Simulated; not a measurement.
# CdF₂: crystal structure

CdF₂ (space group Fm3̄m, No. 225), a = 5.481 Å. Cell and atoms were relaxed with PBE.

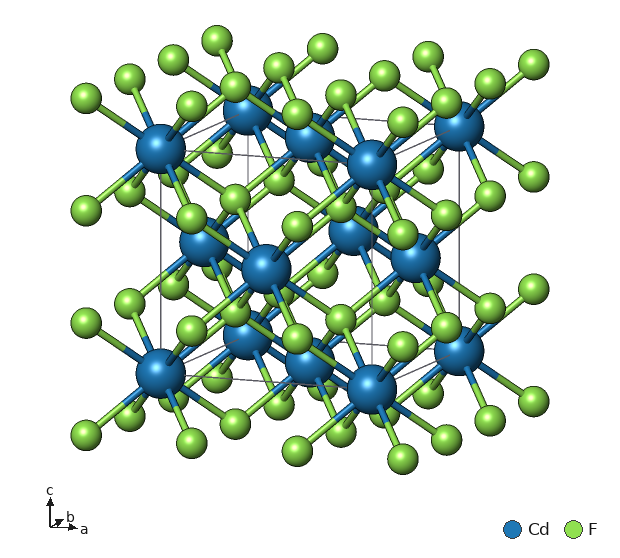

The frame is the conventional cell. Atoms beyond the cell are drawn where they complete the neighbours of those inside.

**By how many F atoms is Cd surrounded, and in which shape?** Eight F, at the corners of a regular cube, 2.37 Å away.

**And seen from F: to which atoms is it bound?** To four Cd.

**Which formula do these two numbers give?** Each Cd has 8 bonds to F and each F has 4 to Cd, so there are 8/4 = 2 F for each Cd: CdF₂.

Measured cost: 2.2 s on 8 threads of Arm Neoverse V2, shared host (cell relaxation, PBE, CdF2, 3 atoms, k-mesh 8×8×8, cutoff 420 eV).
